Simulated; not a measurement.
# Single-point calculation, with input and output: In₂₄P₂₃Se (charge +1) (part 1 of 2)

The run: single-point calculation of In₂₄P₂₃Se (defect cell, 48 atoms in the cell, total charge +1). Method and program: DFT PBE, scalar-relativistic, plane waves, PAW, spin-polarised.

The structure derives from a Materials Project entry.

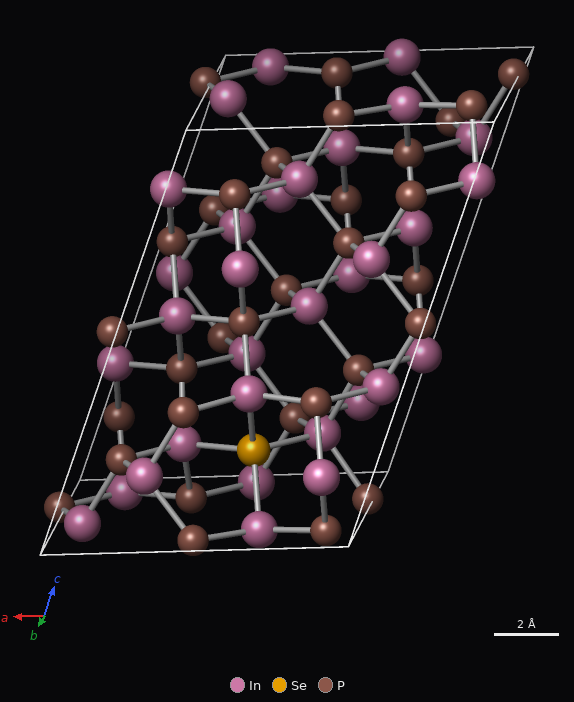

The structure as given in the input (ball-and-stick view of the cell of the calculation, seen at an oblique angle). An atom can appear more than once, as a periodic image.

## Key numbers

```tsv
quantity	value
outcome	converged
electrons treated	442
free energy	−157216.2844 eV
Fermi energy	7.118 eV
gap on the k-point mesh	0.64 eV
net moment of the cell	0.00 μB
integrated absolute moment	0.00 μB
largest force (length of the vector)	0.108 eV/Å
hardware	8 threads of AMD EPYC (Zen 3), 32 GiB of memory available, shared host
wall time	2.6 min (CPU time 20 min)
peak memory	2.3 GiB
```

## Notes

The program warns: some starting moments were not kept. The cell is charged and computed with a neutralising background, so its energy and pressure depend on the cell and aren't those of a real crystal. So coarse a mesh can miss the band edges, so the true gap of this method can be much smaller, or zero. The k-point mesh is coarse for a cell of this size, so the results may not be converged.

## Input file
```yaml
crystal:
  lattice:
    - [-6.252166, 3.60969, 6.83999]
    - [6.252166, -3.60969, 6.83999]
    - [6.252166, 10.829069, -6.83999]
  atoms:
    - { symbol: In, position: [0.239283506, 0.4047712201, 0.167284242], spin: 0.2 }
    - { symbol: In, position: [0.751176606, 0.9170989477, 0.1664723799] }
    - { symbol: In, position: [0.5837989246, 0.2499866681, 0.3345364673] }
    - { symbol: In, position: [0.0840644174, 0.7504476016, 0.3342340935] }
    - { symbol: In, position: [0.9192923887, 0.0834437993, 0.5013031133] }
    - { symbol: In, position: [0.4175000364, 0.5824047383, 0.5010098074] }
    - { symbol: In, position: [0.2510787033, 0.9161486959, 0.6667927998] }
    - { symbol: In, position: [0.7509306217, 0.4159508003, 0.666585486] }
    - { symbol: In, position: [0.5846663067, 0.7491032102, 0.8323923407] }
    - { symbol: In, position: [0.0830043588, 0.2479431196, 0.8325888678] }
    - { symbol: In, position: [0.9162625181, 0.5823475758, -0.0009070508] }
    - { symbol: In, position: [0.4162546118, 0.0821241009, -0.0012207631] }
    - { symbol: In, position: [0.1658522878, 0.0007701954, 0.1667764989] }
    - { symbol: In, position: [0.6811912523, 0.4931989101, 0.1669703797], spin: 0.2 }
    - { symbol: In, position: [0.5043391303, 0.8475708891, 0.3429401776], spin: 0.2 }
    - { symbol: In, position: [-0.0001589827, 0.3328366354, 0.3342119262] }
    - { symbol: In, position: [0.8345900127, 0.6685141932, 0.5014354354] }
    - { symbol: In, position: [0.332672895, 0.1679041637, 0.5006519706] }
    - { symbol: In, position: [0.165717758, 0.5007818508, 0.6658898966] }
    - { symbol: In, position: [0.6660376655, 0.0011365541, 0.6668655672] }
    - { symbol: In, position: [0.5001002632, 0.3337047107, 0.8320715238] }
    - { symbol: In, position: [-0.0016523732, 0.8341902914, 0.8325337636] }
    - { symbol: In, position: [0.8324533748, 0.1656777188, -0.0011156201] }
    - { symbol: In, position: [0.3259012601, 0.6705052613, -0.0111446247], spin: 0.2 }
    - { symbol: Se, position: [0.4369872014, 0.6031768212, 0.1659648243], spin: 0.2 }
    - { symbol: P, position: [0.9378914426, 0.104447899, 0.1664678986] }
    - { symbol: P, position: [0.7718185096, 0.4372623282, 0.3355655175] }
    - { symbol: P, position: [0.2699225735, 0.9376885191, 0.3331568471] }
    - { symbol: P, position: [0.1048193916, 0.2706856649, 0.5003721154] }
    - { symbol: P, position: [0.6049395979, 0.7694503256, 0.5006153411] }
    - { symbol: P, position: [0.4374953643, 0.1034941262, 0.6664132783] }
    - { symbol: P, position: [0.9377585301, 0.6037650484, 0.6669823667] }
    - { symbol: P, position: [0.7706742413, 0.9371316601, 0.8326349193] }
    - { symbol: P, position: [0.2703982466, 0.4345443213, 0.8316842212] }
    - { symbol: P, position: [0.1022621716, 0.7714802027, 3.45082e-05] }
    - { symbol: P, position: [0.6033154792, 0.2688059451, -0.0018198623] }
    - { symbol: P, position: [0.3561082406, 0.1859919032, 0.1666544877] }
    - { symbol: P, position: [0.8552454641, 0.6894438291, 0.1667180033] }
    - { symbol: P, position: [0.6902294004, 0.0228128203, 0.3335766852] }
    - { symbol: P, position: [0.1868808046, 0.5221727783, 0.3351244281] }
    - { symbol: P, position: [0.0212259218, 0.8546087866, 0.50038344] }
    - { symbol: P, position: [0.5207022549, 0.3542962095, 0.5003987403] }
    - { symbol: P, position: [0.3540560573, 0.6879224209, 0.6669968086] }
    - { symbol: P, position: [0.8536538836, 0.1875487917, 0.6665503444] }
    - { symbol: P, position: [0.6874771625, 0.5209078294, 0.832954388] }
    - { symbol: P, position: [0.1870549859, 0.020539231, 0.8329916245] }
    - { symbol: P, position: [0.019546917, 0.3541176091, -0.0009806941] }
    - { symbol: P, position: [0.522468469, 0.85535504, -0.0002479061] }
magnetization:
  spin_polarized: true
total_charge: 1
basis:
  ecutwfc: 420
  fft_grid_basis: typed
kpoints:
  mp_grid: { grid: [1, 1, 1] }
hamiltonian:
  xc: pbe
  pseudopotentials: { kind: paw }
scf:
  occupations: { method: gaussian, width: 0.05 }
output:
  forces: true
  stress: false
  eigenvalues: true
  bader: true
  write_density: true
  volumetric_format: npy
  populations: true
```

Run as:
```bash
dft run input.yaml --threads 8 --pin off --max-ram 16384MiB --backend cpu --events-out ev --progress --plain --runs-dir out
```

## What the program printed
```
Engine: dft, x86_64-unknown-linux-gnu
Pseudopotentials: kind: paw
Pseudopotential: In, paw, valence charge 13, recommended cutoff 420 eV (normal), In.paw
Pseudopotential: Se, paw, valence charge 16, recommended cutoff 420 eV (normal), Se.paw
Pseudopotential: P, paw, valence charge 5, recommended cutoff 420 eV (normal), P.paw
Functional definition: PBE
  parameter kappa = 0.804
  parameter beta = 0.06672455060314922
  exchange = pbe_x(kappa = kappa, mu = beta*pi^2/3)
  correlation = pbe_c(beta = beta)
Crystal: 48 atoms, lattice volume = 1234.940 Å³
Basis set: ecut = 420 eV, 24159 PW (Γ), exchange–correlation on 144×144×192 points (8 copies of the dense FFT grid, shifted against one another)
Bands: 270, of which v1, the nominal top of the filled ones, is band 221 counted from 1 (220 counted from 0)
Symmetry: 1 space group operations
Space group: P1 (ITA 1), of the structure as read, at distance tolerance 1.1e-4 Å
Magnetic group: BNS 1.1 (UNI 1), of the structure as read, at distance tolerance 1.1e-4 Å
k-points: 1
Non-local potential: In, projectors of the file, l = 0: 2, l = 1: 2, l = 2: 2, l = 3: 2
Non-local potential: Se, projectors of the file, l = 0: 2, l = 1: 2, l = 2: 3, l = 3: 1
Non-local potential: P, projectors of the file, l = 0: 2, l = 1: 2, l = 2: 2
PAW form: soft (Blöchl's): semilocal exchange-correlation on the pseudo side does not see the compensation charge
PAW one-centre angular grid: In, 590 points (default); XC on 64 Gauss nodes
PAW one-centre angular grid: Se, 590 points (default); XC on 64 Gauss nodes
PAW one-centre angular grid: P, 110 points (default); XC on 64 Gauss nodes
Initial density: superposition of atomic densities (chi_scale 0.1, normalization cell, long waves kept (reshape's long-wave potential 0.30 eV rms))
Starting moments: Σ|m| = 1 μB on 5 of 48 sites
Initial wavefunctions: pseudopotential atomic-orbital guess
Functional: x = pbe(κ = 0.804, μ = 0.2195149727645171), c = pbe(β = 0.06672455060314922)
SCF iter   1: F=—  HF=-157228.435827 eV  |F-HF|=—  |Δ(HF+E_count)|=         —  Δρ=2.16e-2 (↑2.16e-2 ↓2.10e-2)  dr2=4.75e1  dr2_m=1.48e-1  M=0.000 μB ∫|m|=0.074 μB  β_m=0.30  ethr=3.10e-3  ⟨swp⟩=8.0  Hψ=2480  notcnv=0
preconditioner: auto → Resta (q_TF=auto, 2.299 Å⁻¹)  ε∞=3.9  [insulator: Δε(μ)=0.418 eV  Ē_g=12.902 eV  σ=0.050 eV  W_gap=1.00  n_scr=260 (ndim 8)  ℏωp=22.0 eV  f_vac=0.000  D(μ)=0.00/eV (n_scr^D=0)  ε∞_Penn≈3.9]
spin=Collinear: Resta preconditioning applied to the charge; magnetization (m = ρ↑ − ρ↓) channel mixes plain (no charge-response kernel on spin).
SCF iter   2: F=—  HF=-157220.197279 eV  |F-HF|=—  |Δ(HF+E_count)|=    8.24e0  Δρ=1.44e-2 (↑1.44e-2 ↓1.41e-2)  dr2=1.67e1  dr2_m=7.36e-2  M=0.000 μB ∫|m|=0.058 μB  β_m=0.30  ethr=3.10e-3  ⟨swp⟩=3.0  Hψ=735  notcnv=0  defer=84
SCF iter   3: F=—  HF=-157216.301944 eV  |F-HF|=—  |Δ(HF+E_count)|=    3.90e0  Δρ=6.07e-3 (↑5.94e-3 ↓6.07e-3)  dr2=1.43e0  dr2_m=3.65e-2  M=0.000 μB ∫|m|=0.046 μB  β_m=0.30  ethr=3.10e-3  ⟨swp⟩=5.5  Hψ=696  notcnv=0  defer=84
SCF iter   4: F=—  HF=-157216.231693 eV  |F-HF|=—  |Δ(HF+E_count)|=   7.03e-2  Δρ=2.36e-3 (↑2.36e-3 ↓2.33e-3)  dr2=2.49e-1  dr2_m=1.81e-2  M=0.000 μB ∫|m|=0.034 μB  β_m=0.30  ethr=3.23e-4  ⟨swp⟩=3.0  Hψ=1087  notcnv=0  defer=84
SCF iter   5: F=—  HF=-157216.239731 eV  |F-HF|=—  |Δ(HF+E_count)|=   8.04e-3  Δρ=1.35e-3 (↑1.35e-3 ↓1.17e-3)  dr2=5.18e-2  dr2_m=8.98e-3  M=0.000 μB ∫|m|=0.025 μB  β_m=0.30  ethr=5.64e-5  ⟨swp⟩=2.5  Hψ=667  notcnv=0  defer=84
SCF iter   6: F=—  HF=-157216.270886 eV  |F-HF|=—  |Δ(HF+E_count)|=   3.12e-2  Δρ=8.29e-4 (↑7.85e-4 ↓8.29e-4)  dr2=1.15e-2  dr2_m=4.46e-3  M=0.000 μB ∫|m|=0.019 μB  β_m=0.30  ethr=1.17e-5  ⟨swp⟩=2.0  Hψ=912  notcnv=0  defer=84
SCF iter   7: F=—  HF=-157216.280361 eV  |F-HF|=—  |Δ(HF+E_count)|=   9.48e-3  Δρ=5.09e-4 (↑4.86e-4 ↓5.09e-4)  dr2=5.06e-3  dr2_m=2.21e-3  M=0.000 μB ∫|m|=0.018 μB  β_m=0.30  ethr=2.60e-6  ⟨swp⟩=3.0  Hψ=943  notcnv=0  defer=84
Mixer restart at iter 7: flushing history
spin-set hold released at iteration 7 (site moments contracting): the magnetisation degrees of freedom join the quasi-Newton model from the next iteration; the mixer history was flushed
SCF iter   8: F=—  HF=-157216.280973 eV  |F-HF|=—  |Δ(HF+E_count)|=   6.12e-4  Δρ=3.57e-4 (↑3.38e-4 ↓3.57e-4)  dr2=2.16e-3  dr2_m=1.10e-3  M=0.000 μB ∫|m|=0.011 μB  β_m=0.62  ethr=1.14e-6  ⟨swp⟩=2.0  Hψ=560  notcnv=0  defer=84
SCF iter   9: F=—  HF=-157216.283216 eV  |F-HF|=—  |Δ(HF+E_count)|=   2.24e-3  Δρ=5.50e-5 (↑5.50e-5 ↓5.45e-5)  dr2=2.67e-4  dr2_m=7.26e-6  M=0.000 μB ∫|m|=0.003 μB  β_m=0.72  ethr=4.90e-7  ⟨swp⟩=2.0  Hψ=773  notcnv=0  defer=84
SCF iter  10: F=—  HF=-157216.283674 eV  |F-HF|=—  |Δ(HF+E_count)|=   4.58e-4  Δρ=2.46e-5 (↑2.46e-5 ↓2.40e-5)  dr2=6.30e-5  dr2_m=5.39e-7  M=0.000 μB ∫|m|=0.001 μB  β_m=0.86  ethr=6.04e-8  ⟨swp⟩=2.0  Hψ=777  notcnv=0  defer=84
SCF iter  11: F=—  HF=-157216.284386 eV  |F-HF|=—  |Δ(HF+E_count)|=   7.12e-4  Δρ=8.99e-6 (↑8.92e-6 ↓8.99e-6)  dr2=9.61e-6  dr2_m=1.12e-7  M=0.000 μB ∫|m|=0.000 μB  β_m=0.86  ethr=1.43e-8  ⟨swp⟩=2.0  Hψ=982  notcnv=0  defer=84
SCF iter  12: F=—  HF=-157216.284397 eV  |F-HF|=—  |Δ(HF+E_count)|=   1.01e-5  Δρ=1.74e-6 (↑1.74e-6 ↓1.66e-6)  dr2=2.51e-7  dr2_m=2.82e-9  M=0.000 μB ∫|m|=0.000 μB  β_m=0.78  ethr=2.17e-9  ⟨swp⟩=3.0  Hψ=981  notcnv=0  defer=84
SCF iter  13: F=—  HF=-157216.284397 eV  |F-HF|=—  |Δ(HF+E_count)|=   1.45e-8  Δρ=7.04e-7 (↑6.10e-7 ↓7.04e-7)  dr2=2.38e-8  dr2_m=8.93e-10  M=0.000 μB ∫|m|=0.000 μB  β_m=0.89  ethr=2.26e-11  ⟨swp⟩=19.0  Hψ=3685  notcnv=0
SCF iter  14: F=-157216.284397 eV  HF=-157216.284397 eV  |F-HF|=3.78e-10  |Δ(HF+E_count)|=   3.69e-8  Δρ=2.63e-7 (↑2.63e-7 ↓2.42e-7)  dr2=4.10e-9  dr2_m=2.80e-11  M=0.000 μB ∫|m|=0.000 μB  ethr=5.39e-12  ⟨swp⟩=3.0  Hψ=1432  notcnv=0
SCF 1 converged in 14 iterations: F = -157216.284397 eV  dr2 = 4.10e-9
  greatest PAW one-centre occupation: 1.000 electrons in one spin orbital (limit 2), on the Se atom at site 24 (counted from 0), in its partial waves of l = 2
```

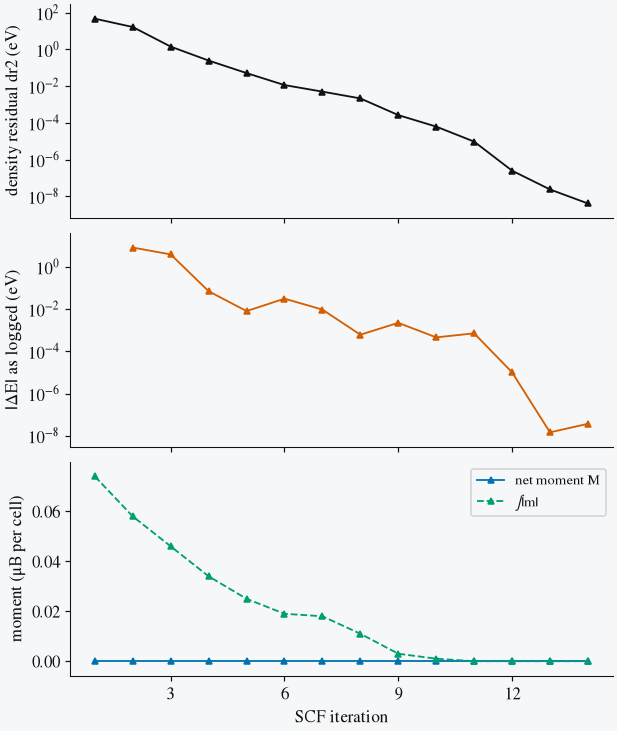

Convergence of the self-consistent field: density residual dr2, size of the energy change and magnetic moment against the SCF iteration. The residual falls at every step. The net moment stays at 0.0 μB per cell, and ∫|m| falls to zero.

```
WARN: the starting moments were not kept: the SCF closed with an absolute magnetisation of 3.2e-5 μB, where they sum to 1 μB in size (5 sites). That is at most 0.1 of that sum. Measured as dr2_m measures the in/out step, that magnetisation stands 4.9e-12 eV from none, at or under the dr2_threshold of 1.0e-7 eV: it is no larger than a step whose dr2_m would equal this threshold. The system may hold no moment; this SCF shows only that its start led to no more than that. To try another start: raise the starting moments (crystal.atoms[].spin, magnetization.per_species, magnetization.initial_magnetization, or on a non-collinear deck that types none of these the spinor_matrix: blocks that start its atoms; where the total moment is fixed, keep their sum and leave initial_magnetization as it is; typed ones take the place of any that the run laid by itself, positive ones on a crystal's lanthanoids without a Hubbard term where scf.initial_density.shell_occupations: [] is typed) or, if the notice of its spin-set hold's release reads "site moments contracting" or "site moments show no strong build", lengthen the hold (scf.mixing.spin_hold: { on: { confirm: 4 } }). Each may lead to a state that holds a moment. A second SCF, from the converged charge density, with the starting moments and any scf.initial_density.shell_occupations laid on it anew, would have followed, and was not run: the deck does not ask for one (magnetization.retry_lost_moments is false, the default). To let it run, set magnetization.retry_lost_moments: true and run the deck again, where that key's refused combinations let it; where memory then withholds it, that run's warning says so.
SCF converged after 14 iterations
Magnetization: 0.0000 μB (221.0000 up, 221.0000 down)
Absolute magnetization: 0.0000 μB (∫|ρ↑−ρ↓|, with the PAW one-centre terms)
Spin contamination: 0.0000 ħ² per cell (⟨S²⟩ above its minimum at these occupations)
Per-site moments (μB) at R_I (Å): [(-2.4012265189373865e-7, 1.0395173624523284), (6.543044041504675e-8, 1.0478391788870964), (7.920805752318492e-8, 1.0493967352754672), (8.500739740893128e-8, 1.0484653986799735), (1.2400501071358557e-7, 1.0472105924511013), (9.680967987986977e-8, 1.0471202040869811), (1.3708768612947083e-7, 1.047914234190053), (1.366279328385586e-7, 1.0478759714372607), (1.2425614373165776e-7, 1.047835984517413), (9.629170068091975e-8, 1.0470125716795506), (8.474317774906054e-8, 1.0482326747214585), (8.089917270056292e-8, 1.0492434832144328), (6.802772404959486e-8, 1.047734092394437), (-2.208427391756417e-7, 1.0437828849901096), (-2.1758469084665952e-7, 1.0395384111104522), (1.0401456934600062e-7, 1.0504094913176596), (9.404770544344803e-8, 1.0485432794116545), (1.2141663539207054e-7, 1.0456917817389075), (1.2559152429900565e-7, 1.0477851004589196), (1.2643953967253316e-7, 1.0473317990576185), (9.332436802529344e-8, 1.0489763250254163), (1.2310168467016842e-7, 1.0456731153702548), (1.0232505414997143e-7, 1.05075855017386), (-2.2144282055403683e-7, 1.0394430727383601), (-7.67232988622365e-7, 1.1197388110916915), (-4.096390093784525e-7, 1.047734092394437), (1.2153105321123333e-7, 1.0437828849901096), (1.2963598406707273e-7, 1.0395384111104522), (-5.130899735358341e-7, 1.0456917817389075), (7.976237900086029e-8, 1.0441373967444587), (-5.508602921528655e-7, 1.0473317990576185), (-5.53810856906735e-7, 1.0477851004589196), (-5.044941619394978e-7, 1.0456731153702548), (9.274216530861743e-8, 1.0438378795468704), (1.3387336712391063e-7, 1.0394430727383601), (1.3035612105977143e-7, 1.0441293131334517), (1.4500895729695048e-7, 1.0395173624523284), (1.2585484880910367e-7, 1.047596763859662), (1.0196106121690636e-7, 1.0469475366293506), (6.922679087080935e-8, 1.0437366002185495), (-5.595286846885525e-7, 1.0472105924511013), (-5.79902225206694e-7, 1.0471202040869811), (-5.546028097523482e-7, 1.047914234190053), (-5.543476721711018e-7, 1.0478759714372607), (-5.624761374712529e-7, 1.047835984517413), (-5.77842156043915e-7, 1.0470125716795506), (7.22166245070459e-8, 1.04395794086039), (9.59091701235503e-8, 1.0475125897461386)]
Free energy (F): -157216.284397 eV
Harris-Foulkes:  -157216.284397 eV  (|F-HF|=3.78e-10)
Internal energy: -157216.284397 eV  (E = F + TS)
```
